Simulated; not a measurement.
**Charge state −3 of V_Si-N_C in SiC (F-43m)**

How does the lattice of SiC (F-43m) respond to V_Si-N_C at charge −3, and which states lie at the filling edge? The model is a cell of 54 host atoms with 1 site emptied and N put on another atom's site.

Method: plane-wave PAW DFT, r2SCAN; relaxation and single points of a defect supercell at fixed charge in a uniform background.

## Step 1: The structure

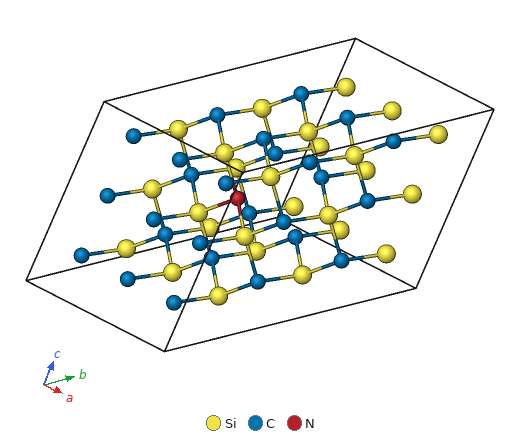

Start, viewed slightly off an axis; silicon yellow, carbon blue, nitrogen red.

The cell holds 53 atoms: 26 Si, 26 C and 1 N. Its edges and angles: a = 9.242 Å, b = 9.242 Å, c = 9.242 Å, α = 60.0°, β = 60.0°, γ = 60.0°. It derives from SiC (space group F-43m). Nearest the centre at fractional (0.375, 0.542, 0.708): N30 at 0.94 Å, Si29 at 2.37 Å, Si25 at 2.37 Å, Si46 at 2.37 Å, C34 at 2.37 Å, C18 at 2.37 Å, C35 at 2.37 Å, C28 at 3.22 Å. The cell carries charge −3.

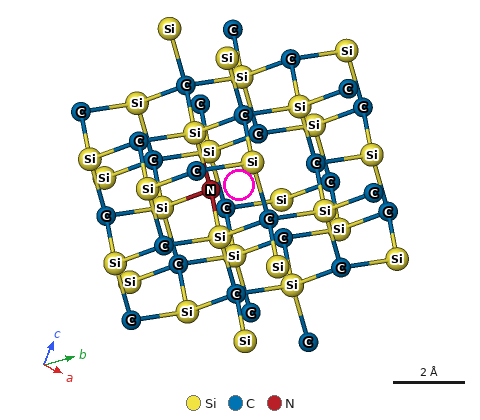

The atoms within 5 Å of the centre. A ring marks the centre wherever it is empty.

As a file:

```xyz
53
Lattice="0.0000 6.5349 6.5349 6.5349 0.0000 6.5349 6.5349 6.5349 0.0000" Properties=species:S:1:pos:R:3 pbc="T T T"
Si    0.0000    0.0000    0.0000
C     1.0891    1.0891    1.0891
Si    2.1783    2.1783    0.0000
C     3.2674    3.2674    1.0891
Si    4.3566    4.3566    0.0000
C     5.4457    5.4457    1.0891
Si    2.1783    0.0000    2.1783
C     3.2674    1.0891    3.2674
Si    4.3566    2.1783    2.1783
C     5.4457    3.2674    3.2674
Si    6.5349    4.3566    2.1783
C     7.6240    5.4457    3.2674
Si    4.3566    0.0000    4.3566
C     5.4457    1.0891    5.4457
Si    6.5349    2.1783    4.3566
C     7.6240    3.2674    5.4457
Si    8.7132    4.3566    4.3566
C     9.8023    5.4457    5.4457
Si    0.0000    2.1783    2.1783
C     1.0891    3.2674    3.2674
Si    2.1783    4.3566    2.1783
C     3.2674    5.4457    3.2674
Si    4.3566    6.5349    2.1783
C     5.4457    7.6240    3.2674
Si    2.1783    2.1783    4.3566
C     3.2674    3.2674    5.4457
Si    4.3566    4.3566    4.3566
C     5.4457    5.4457    5.4457
Si    6.5349    6.5349    4.3566
N     7.6240    7.6240    5.4457
Si    4.3566    2.1783    6.5349
C     5.4457    3.2674    7.6240
Si    6.5349    4.3566    6.5349
C     7.6240    5.4457    7.6240
C     9.8023    7.6240    7.6240
Si    0.0000    4.3566    4.3566
C     1.0891    5.4457    5.4457
Si    2.1783    6.5349    4.3566
C     3.2674    7.6240    5.4457
Si    4.3566    8.7132    4.3566
C     5.4457    9.8023    5.4457
Si    2.1783    4.3566    6.5349
C     3.2674    5.4457    7.6240
Si    4.3566    6.5349    6.5349
C     5.4457    7.6240    7.6240
Si    6.5349    8.7132    6.5349
C     7.6240    9.8023    7.6240
Si    4.3566    4.3566    8.7132
C     5.4457    5.4457    9.8023
Si    6.5349    6.5349    8.7132
C     7.6240    7.6240    9.8023
Si    8.7132    8.7132    8.7132
C     9.8023    9.8023    9.8023
```

The host's dielectric constants go in as inputs: 7.06 for the electrons alone, 10.43 with the ions, computed on the host (DFPT, PBEsol, on the r2SCAN cell), and a cell off the functional's own equilibrium shifts the ionic part.

The cell's shortest repeat is 9.2 Å.

The run is spin-polarised, with the moment locked to 2 μB.

## Step 2: Relaxing the atoms, r2SCAN

Random displacements of about 0.05 Å break the site symmetry at the start, so that the relaxation can reach a distorted minimum if there is one. Forces are taken on a 2×2×2 shifted mesh. The cell holds 3 electrons more than the neutral one, with a uniform background that keeps it neutral on the whole. The moment is locked at 2 μB to get this spin state; other moments, where tried, are runs of their own.

qm3_M2.relax/input.yaml reads:

```yaml
crystal:
  lattice:
    - [0.0, 2.17829624, 2.17829624]
    - [2.17829624, 0.0, 2.17829624]
    - [2.17829624, 2.17829624, 0.0]
  atoms:
    - { symbol: Si, position: [0.0, 0.0, 0.0] }
    - { symbol: C, position: [0.25, 0.25, 0.25] }
  supercell: [3, 3, 3]
  defects: [{ vacancy: 34 }, { substitution: { at: 29, symbol: "N" } }]
total_charge: -3
basis:
  ecutwfc: 500
  xc_grid: 2
hamiltonian:
  xc: r2scan
  pseudopotentials: { kind: paw, paw: { folder: soft_1 } }
kpoints:
  mp_grid: { grid: [2, 2, 2], shift: [0.5, 0.5, 0.5] }
magnetization:
  spin_polarized: true
  initial_magnetization: 2
  spin_locking: { lock_magnetization: hard }
scf:
  occupations: { method: fixed }
  max_iter: 60
output:
  forces: true
  charged_corrections:
    epsilon: 7.06
    static_epsilon: 10.43
    defect_position: [0.375, 0.541667, 0.708333]
relax:
  f_tol: 0.02
  max_steps: 80
  random_displacement: { amplitude: 0.05, seed: 2014 }
checkpoint:
  write: "../qm3_M2.relax.run"
  compress: false
  write_wavefunctions: true
  write_every: 100000
```

Run with:

```console
> dft run input.yaml --threads 4 --pin off --max-ram 7536MiB --backend cpu --events-out ev --progress --plain --runs-dir out
```

Numbers of over 12 decimals in the logs are rounded to 6 here.

The program printed:

```text
[... repeated set-up lines and file paths are left out, and long positions are rounded to six places ...]
Warning: This run holds its total moment fixed (magnetization.spin_locking.lock_magnetization: hard) and mixes its density by anderson or broyden (scf.mixing.algorithm, typed or taken by auto). [...]
Engine: dft, aarch64-unknown-linux-gnu
Pseudopotentials: kind: paw
Pseudopotential: Si, paw, valence charge 4, recommended cutoff 500 eV (meta_gga), soft_1/Si.paw
Pseudopotential: C, paw, valence charge 4, recommended cutoff 500 eV (meta_gga), soft_1/C.paw
Pseudopotential: N, paw, valence charge 5, recommended cutoff 500 eV (meta_gga), soft_1/N.paw
Functional definition: r2SCAN
  parameter k0 = 0.174
  parameter k1 = 0.065
  parameter a1 = 4.9479
  exchange = r2scan_x(k0 = k0, k1 = k1, a1 = a1)
  correlation = r2scan_c
Crystal: 53 atoms, lattice volume = 558.142 Å³
Basis set: ecut = 500 eV, 14163 PW (Γ), exchange–correlation on 144×144×144 points (8 copies of the dense FFT grid, shifted against one another)
Bands: 162, of which v1, the nominal top of the filled ones, is band 108 counted from 1 (107 counted from 0)
Symmetry: 1 space group operations
k-points: 4 of 8 (time reversal used)
Non-local potential: Si, projectors of the file, l = 0: 2, l = 1: 2, l = 2: 1
Non-local potential: C, projectors of the file, l = 0: 2, l = 1: 2, l = 2: 1
Non-local potential: N, projectors of the file, l = 0: 2, l = 1: 2, l = 2: 1
PAW form: soft (Blöchl's): semilocal exchange-correlation on the pseudo side does not see the compensation charge
PAW frozen core: Si, regenerated for the run's functional (the file was generated under x = pbe(κ = 0.804, μ = 0.219515), c = pbe(β = 0.066725))
PAW frozen core: C, regenerated for the run's functional (the file was generated under x = pbe(κ = 0.804, μ = 0.219515), c = pbe(β = 0.066725))
PAW frozen core: N, regenerated for the run's functional (the file was generated under x = pbe(κ = 0.804, μ = 0.219515), c = pbe(β = 0.066725))
PAW one-centre angular grid: Si, 302 points (default); XC on 160 Gauss nodes
PAW one-centre angular grid: C, 302 points (default); XC on 219 of its mesh's 2255 points in the sphere
PAW one-centre angular grid: N, 302 points (default); XC on 160 Gauss nodes
Initial density: superposition of atomic densities (chi_scale 0.1, normalization cell, long waves kept (reshape's long-wave potential 0.26 eV rms))
Starting moments: Σ|m| = 2 μB on 53 of 53 sites
Initial wavefunctions: pseudopotential atomic-orbital guess
Functional: x = r2scan, c = r2scan; τ floored in thin density (d = 2e-4 eV/Å³)
SCF iter   1: F=—  HF=-23553.170785 eV  |F-HF|=—  |Δ(HF+E_count)|=         —  Δρ=7.09e-2 (↑6.79e-2 ↓7.09e-2)  dr2=1.41e2  dr2_τ=3.60e0  dr2_m=3.16e-1  M=2.000 μB ∫|m|=2.000 μB  β_m=1.20  ethr=3.10e-3  ⟨swp⟩=5.0  Hψ=4511  notcnv=0  defer=408
preconditioner: auto → Resta (q_TF=auto, 2.329 Å⁻¹)  ε∞=3.9  [insulator: Δε(μ)=0.124 eV  Ē_g=13.536 eV  n_scr=112 (ndim 8)  ℏωp=23.1 eV  f_vac=0.000  ε∞_Penn≈3.9]
spin=Collinear: Resta preconditioning applied to the charge; magnetization (m = ρ↑ − ρ↓) channel mixes plain (no charge-response kernel on spin).
SCF iter   2: F=—  HF=-23527.377667 eV  |F-HF|=—  |Δ(HF+E_count)|=    2.58e1  Δρ=4.10e-2 (↑4.01e-2 ↓4.10e-2)  dr2=4.22e1  dr2_τ=2.53e-1  dr2_m=3.11e-1  M=2.000 μB ∫|m|=2.096 μB  β_m=1.20  ethr=3.10e-3  ⟨swp⟩=3.0  Hψ=2282  notcnv=0  defer=413  κ⁻¹=1.0e0(r=1)
SCF iter   3: F=—  HF=-23520.186974 eV  |F-HF|=—  |Δ(HF+E_count)|=    7.19e0  Δρ=1.87e-2 (↑1.87e-2 ↓1.82e-2)  dr2=6.08e0  dr2_τ=5.50e-2  dr2_m=9.77e-2  M=2.000 μB ∫|m|=2.219 μB  β_m=1.20  ethr=3.10e-3  ⟨swp⟩=3.2  Hψ=2179  notcnv=0  defer=414  κ⁻¹=1.5e-1(r=2)
SCF iter   4: F=—  HF=-23520.496948 eV  |F-HF|=—  |Δ(HF+E_count)|=   3.10e-1  Δρ=1.08e-2 (↑1.08e-2 ↓1.07e-2)  dr2=1.47e0  dr2_τ=9.39e-3  dr2_m=8.27e-3  M=2.000 μB ∫|m|=2.153 μB  β_m=1.20  ethr=2.81e-3  ⟨swp⟩=3.0  Hψ=1942  notcnv=0  defer=415  κ⁻¹=1.2e-2(r=3)
SCF iter   5: F=—  HF=-23520.719792 eV  |F-HF|=—  |Δ(HF+E_count)|=   2.23e-1  Δρ=5.94e-3 (↑5.67e-3 ↓5.94e-3)  dr2=4.76e-1  dr2_τ=2.71e-3  dr2_m=3.10e-3  M=2.000 μB ∫|m|=2.092 μB  β_m=1.20  ethr=6.80e-4  ⟨swp⟩=2.0  Hψ=1536  notcnv=0  defer=416  κ⁻¹=2.8e-3(r=4)
SCF iter   6: F=—  HF=-23520.774153 eV  |F-HF|=—  |Δ(HF+E_count)|=   5.44e-2  Δρ=2.03e-3 (↑2.03e-3 ↓1.81e-3)  dr2=6.21e-2  dr2_τ=6.32e-4  dr2_m=1.09e-3  M=2.000 μB ∫|m|=2.084 μB  β_m=1.20  ethr=2.20e-4  ⟨swp⟩=2.0  Hψ=1698  notcnv=0  defer=416  κ⁻¹=1.2e-3(r=5)
SCF iter   7: F=—  HF=-23520.789228 eV  |F-HF|=—  |Δ(HF+E_count)|=   1.51e-2  Δρ=1.08e-3 (↑7.42e-4 ↓1.08e-3)  dr2=1.58e-2  dr2_τ=1.45e-4  dr2_m=1.02e-3  M=2.000 μB ∫|m|=2.084 μB  β_m=1.20  ethr=2.87e-5  ⟨swp⟩=3.0  Hψ=2013  notcnv=0  defer=416  κ⁻¹=1.1e-4(r=6)
SCF iter   8: F=—  HF=-23520.791591 eV  |F-HF|=—  |Δ(HF+E_count)|=   2.36e-3  Δρ=6.25e-4 (↑4.80e-4 ↓6.25e-4)  dr2=6.06e-3  dr2_τ=4.52e-5  dr2_m=2.18e-4  M=2.000 μB ∫|m|=2.083 μB  β_m=1.20  ethr=7.31e-6  ⟨swp⟩=2.9  Hψ=1665  notcnv=0  defer=416  κ⁻¹=3.6e-5(r=7)
SCF iter   9: F=—  HF=-23520.792177 eV  |F-HF|=—  |Δ(HF+E_count)|=   5.86e-4  Δρ=2.50e-4 (↑2.38e-4 ↓2.50e-4)  dr2=8.13e-4  dr2_τ=9.95e-6  dr2_m=4.45e-5  M=2.000 μB ∫|m|=2.087 μB  β_m=1.20  ethr=2.81e-6  ⟨swp⟩=3.0  Hψ=1771  notcnv=0  defer=416  κ⁻¹=5.5e-6(r=8)
SCF iter  10: F=—  HF=-23520.792492 eV  |F-HF|=—  |Δ(HF+E_count)|=   3.15e-4  Δρ=1.74e-4 (↑1.49e-4 ↓1.74e-4)  dr2=3.78e-4  dr2_τ=2.93e-6  dr2_m=1.27e-5  M=2.000 μB ∫|m|=2.087 μB  β_m=1.20  ethr=3.76e-7  ⟨swp⟩=2.5  Hψ=1643  notcnv=0  defer=416  κ⁻¹=2.2e-6(r=8)
SCF iter  11: F=—  HF=-23520.792610 eV  |F-HF|=—  |Δ(HF+E_count)|=   1.18e-4  Δρ=7.24e-5 (↑7.15e-5 ↓7.24e-5)  dr2=6.83e-5  dr2_τ=5.38e-7  dr2_m=1.25e-6  M=2.000 μB ∫|m|=2.086 μB  β_m=1.20  ethr=1.75e-7  ⟨swp⟩=2.5  Hψ=1601  notcnv=0  defer=416  κ⁻¹=9.6e-6(r=8)
SCF iter  12: F=—  HF=-23520.792647 eV  |F-HF|=—  |Δ(HF+E_count)|=   3.75e-5  Δρ=3.37e-5 (↑2.42e-5 ↓3.37e-5)  dr2=1.49e-5  dr2_τ=1.57e-7  dr2_m=1.42e-6  M=2.000 μB ∫|m|=2.086 μB  β_m=1.20  ethr=3.16e-8  ⟨swp⟩=2.1  Hψ=1774  notcnv=0  defer=416  κ⁻¹=1.3e-5(r=8)
SCF iter  13: F=—  HF=-23520.792651 eV  |F-HF|=—  |Δ(HF+E_count)|=   4.00e-6  Δρ=2.43e-5 (↑1.56e-5 ↓2.43e-5)  dr2=9.71e-6  dr2_τ=6.07e-8  dr2_m=5.23e-7  M=2.000 μB ∫|m|=2.086 μB  β_m=1.20  ethr=4.63e-9  ⟨swp⟩=4.0  Hψ=3243  notcnv=0  κ⁻¹=4.6e-6(r=8)
SCF iter  14: F=-23520.792652 eV  HF=-23520.792652 eV  |F-HF|=3.45e-7  |Δ(HF+E_count)|=   1.06e-6  Δρ=9.38e-6 (↑8.89e-6 ↓9.38e-6)  dr2=2.05e-6  dr2_τ=1.14e-8  dr2_m=2.56e-8  M=2.000 μB ∫|m|=2.086 μB  ethr=4.50e-9  ⟨swp⟩=4.2  Hψ=3312  notcnv=0
SCF 1 converged in 14 iterations: F = -23520.792652 eV  dr2 = 2.05e-6
[...]
SCF iter   4: F=—  HF=-23523.716965 eV  |F-HF|=—  |Δ(HF+E_count)|=   3.70e-5  Δρ=4.68e-5 (↑2.05e-5 ↓4.68e-5)  dr2=2.80e-5  dr2_τ=3.68e-7  dr2_m=2.69e-6  M=2.000 μB ∫|m|=2.055 μB  β_m=1.20  ethr=9.37e-8  ⟨swp⟩=2.5  Hψ=1623  notcnv=0  defer=384  κ⁻¹=3.1e-4(r=3)
SCF iter   5: F=—  HF=-23523.716740 eV  |F-HF|=—  |Δ(HF+E_count)|=   2.25e-4  Δρ=1.59e-5 (↑1.33e-5 ↓1.59e-5)  dr2=5.19e-6  dr2_τ=2.44e-8  dr2_m=1.39e-7  M=2.000 μB ∫|m|=2.056 μB  β_m=1.20  ethr=1.30e-8  ⟨swp⟩=2.5  Hψ=1661  notcnv=0  defer=384  κ⁻¹=2.1e-4(r=4)
SCF iter   6: F=—  HF=-23523.716740 eV  |F-HF|=—  |Δ(HF+E_count)|=   1.90e-7  Δρ=3.83e-6 (↑3.83e-6 ↓3.73e-6)  dr2=2.65e-7  dr2_τ=2.08e-9  dr2_m=9.13e-9  M=2.000 μB ∫|m|=2.056 μB  β_m=1.20  ethr=2.40e-9  ⟨swp⟩=2.2  Hψ=1701  notcnv=0  defer=384  κ⁻¹=6.5e-5(r=5)
SCF iter   7: F=—  HF=-23523.716740 eV  |F-HF|=—  |Δ(HF+E_count)|=   6.18e-8  Δρ=3.00e-6 (↑2.56e-6 ↓3.00e-6)  dr2=1.74e-7  dr2_τ=1.33e-9  dr2_m=8.27e-9  M=2.000 μB ∫|m|=2.056 μB  β_m=1.20  ethr=4.63e-11  ⟨swp⟩=4.0  Hψ=3649  notcnv=0  κ⁻¹=6.3e-5(r=6)
SCF iter   8: F=—  HF=-23523.716740 eV  |F-HF|=—  |Δ(HF+E_count)|=   4.13e-8  Δρ=1.00e-6 (↑8.33e-7 ↓1.00e-6)  dr2=1.54e-8  dr2_τ=1.47e-10  dr2_m=5.00e-10  M=2.000 μB ∫|m|=2.056 μB  β_m=1.20  ethr=4.63e-11  ⟨swp⟩=2.9  Hψ=3947  notcnv=0  κ⁻¹=1.2e-5(r=7)
SCF iter   9: F=-23523.716740 eV  HF=-23523.716740 eV  |F-HF|=1.75e-9  |Δ(HF+E_count)|=   8.13e-9  Δρ=5.41e-7 (↑4.71e-7 ↓5.41e-7)  dr2=4.35e-9  dr2_τ=3.26e-11  dr2_m=6.08e-11  M=2.000 μB ∫|m|=2.056 μB  ethr=7.12e-12  ⟨swp⟩=3.0  Hψ=2863  notcnv=0
SCF 6 converged in 9 iterations: F = -23523.716740 eV  dr2 = 4.35e-9
relax step   6: F+E_penalty+E_count = -23523.71673994 eV  Δ(F+E_penalty+E_count) = -1.530e-4 eV  max|allowed force component| = 1.544e-2 eV/Å  Δτ_max = 0.0017 Å  (9 SCF iters, accepted)
NSCF: frozen V_eff on 4 k-points
the band table was solved once a step of the walk had ended and its energy, with any forces and stress, was formed, with the checks that follow a solve (7744 applications of the Hamiltonian). They found nothing against the state; [...]
iter 1 solved again at ethr=2.01e-12 eV; its pass at ethr=3.10e-3 eV (dr2=4.35e-9 eV) is discarded
SCF iter   1: F=—  HF=-23523.716740 eV  |F-HF|=—  |Δ(HF+E_count)|=         —  Δρ=5.40e-7 (↑4.71e-7 ↓5.40e-7)  dr2=4.35e-9  dr2_τ=3.26e-11  dr2_m=6.04e-11  M=2.000 μB ∫|m|=2.056 μB  β_m=1.20  ethr=2.01e-12  ⟨swp⟩=2.1  Hψ=4430  notcnv=0
SCF iter   2: F=-23523.716740 eV  HF=-23523.716740 eV  |F-HF|=1.17e-9  |Δ(HF+E_count)|=   1.10e-9  Δρ=4.11e-7 (↑3.61e-7 ↓4.11e-7)  dr2=2.55e-9  dr2_τ=1.41e-11  dr2_m=1.51e-11  M=2.000 μB ∫|m|=2.056 μB  ethr=2.01e-12  ⟨swp⟩=2.5  Hψ=2028  notcnv=0
SCF 7 converged in 2 iterations: F = -23523.716740 eV  dr2 = 2.55e-9
NSCF: frozen V_eff on 4 k-points
the band table was solved once a step of the walk had ended and its energy, with any forces and stress, was formed, with the checks that follow a solve (4862 applications of the Hamiltonian). They found nothing against the state; [...]
SCF converged after 2 iterations
Stability not checked: this state was not tested for a lower state beside it, because the mixer in use, unlike msr1, does not test its closes by its own steps (another_mixer; see scf.mixing.algorithm and scf.lower_state_search)
Magnetization: 2.0000 μB (109.0000 up, 107.0000 down)
Absolute magnetization: 2.0598 μB (∫|ρ↑−ρ↓|, with the PAW one-centre terms)
Spin contamination: 0.0102 ħ² per cell (⟨S²⟩ above its minimum at these occupations)
Per-site moments (μB) at R_I (Å): [(0.00516872, 0.775903), (0.00231828, 0.779014), (0.00541873, 0.776223), [... 50 left out ...]
Free energy (F): -23523.716740 eV
Harris-Foulkes:  -23523.716740 eV  (|F-HF|=1.17e-9)
Internal energy: -23523.716740 eV  (E = F + TS)
E sigma→0 (E₀):  -23523.716740 eV
Fermi energy:    11.188969 (↑ 11.719170, ↓ 10.501989) eV
--- Per-component energies (eV) ---
  E_band       = 610.769630
  E_kinetic    = 3651.717047
  E_local      = -2859.353204  (includes V_loc(G=0)·N_el)
  E_nonlocal   = 1187.901291
  E_hartree    = 967.128279
  E_xc         = -2724.328207
  E_vxc        = -3186.927961  (∫ρ·V_xc dr)
  E_paw        = -16249.919492  (= ΣΔE_a)
  E_vpaw       = -267.079788  (= ΣTr[D̂ρ^β])
  E_aug_tail   = 0.000364  (compensation charges beyond the density's cutoff)
  E_vtau       = 150.255327  (kinetic-family band-sum trace: ∫τ·v_τ [+ j·A + Jᵃ·Aᵃ] dr)
  E_ewald      = -7494.201873
  E_core_change = -2.660946  (= ΣΔE_core)
  E_smearing   = -0.000000  (= −TS)
  E_closure    = -0.000000  (closes the sum)
  E_deformation_potential = -52.815173  (in the stress; not in F)
  Σ components = -23523.716740   (vs F -23523.716740, Δ=0.00e0)
--- Forces (eV/Å), atoms counted from 1 ---
  atom   1  Si     0.00027292     0.00050325    -0.00093492
  atom   2  C     -0.00140642     0.00046289     0.00185749
  [... 10 atoms left out ...]
  atom  13  Si     0.00844206     0.01083966    -0.00816373
  [... 4 atoms left out ...]
  atom  18  C      0.00226916     0.00035638    -0.00057334
  [... 6 atoms left out ...]
  atom  25  Si    -0.00251391     0.00641470    -0.00109808
  [... 3 atoms left out ...]
  atom  29  Si    -0.00430413     0.00144132     0.00333517
  atom  30  N      0.00175894    -0.00357587    -0.00091799
  atom  31  Si     0.00197765     0.00393523     0.00514515
  [... 2 atoms left out ...]
  atom  34  C      0.00176941    -0.00046298    -0.00245519
  atom  35  C      0.00236224     0.00008643    -0.00405455
  [... 10 atoms left out ...]
  atom  46  Si     0.00086027    -0.00118253    -0.00002020
  [... 5 atoms left out ...]
  atom  52  Si    -0.00318674    -0.00362536    -0.00140435
  [... 1 atom left out ...]
  max |Σ_I F_I| component: 2.05e-3 eV/Å
--- Charged-cell corrections in eV (Makov–Payne, q = -3.000 e, ε = 10.430) ---
  F (periodic)     = -23523.716740  (uncorrected; the corrections below are reported, never added to it)
  E_corr1          = +2.179406  (monopole, q²α_M/2εL)
  F Makov-Payne    = -23521.537334  (F + E_corr1; no measured alignment; for a localised charge, not one spread in a band: unchecked)
  no potential alignment in this run, which stands beside a crystal: run the host's input off dft write-host-input, and read the two finished runs by dft place-levels (neither reads a slab, a wire or a sheet, whose cell leaves a vacuum)
--- Band table (eV; the first three rows and the last of 8) ---
  k-point 0 ↑: bands = ["-7.8744", "-6.8729", "-5.9411", "-5.3875", [... 154 left out ...] "17.8706", "17.8873", "18.0009", "18.1278"]
  k-point 1 ↑: bands = ["-7.8284", "-6.6860", "-6.2781", "-5.9397", [... 154 left out ...] "17.5832", "17.7610", "17.7852", "17.8445"]
  [... further k-points left out ...]
--- Relaxed structure (6 steps of the walk, 6 accepted, 0 SCFs on fresh bases) ---
  F+E_penalty+E_count = -23523.71673994 eV   max|allowed force component| = 1.544e-2 eV/Å
  atoms:
    - { symbol: Si, position: [-0.000104, -0.000239, -0.000701] }
    - { symbol: C, position: [0.082961, 0.083793, 0.083006] }
    [... 10 atoms left out ...]
    - { symbol: Si, position: [0.003079, 0.669474, -0.007224] }
    [... 4 atoms left out ...]
    - { symbol: C, position: [0.066485, 0.757042, 0.754140] }
    [... 6 atoms left out ...]
    - { symbol: Si, position: [0.335948, 0.333685, -0.006524] }
    [... 3 atoms left out ...]
    - { symbol: Si, position: [0.335849, 0.333287, 0.669732] }
    - { symbol: N, position: [0.425874, 0.387471, 0.759561] }
    - { symbol: Si, position: [0.334705, 0.669798, -0.007901] }
    [... 2 atoms left out ...]
    - { symbol: C, position: [0.420750, 0.757328, 0.399466] }
    - { symbol: C, position: [0.421024, 0.757056, 0.754539] }
    [... 10 atoms left out ...]
    - { symbol: Si, position: [0.659796, 0.333570, 0.669781] }
    [... 5 atoms left out ...]
    - { symbol: Si, position: [0.658532, 0.669789, 0.668494] }
    [... 1 atom left out ...]
```

It took 5.5 min on 4 threads of Arm Neoverse V2, shared host; peak memory 3.2 GiB; 21 min of CPU time.

(Continued in part 2 of 2.)

[Logs are printed without paths, hosts, clocks, repeated set-up lines and the standing remarks that a program may print on its own settings, such as how far it seeks lower states.]

[Hosts, paths, dates, database ids (printed as entryN), source tags and the programs' standing remarks are cut or masked in the printed files.]

[A defect's name tells the site on which it was built; relaxed atoms can leave that site.]

[For some hosts the program warned that the k-mesh of the response run may be too coarse for force constants and the static dielectric constant; such warnings are not shown here.]
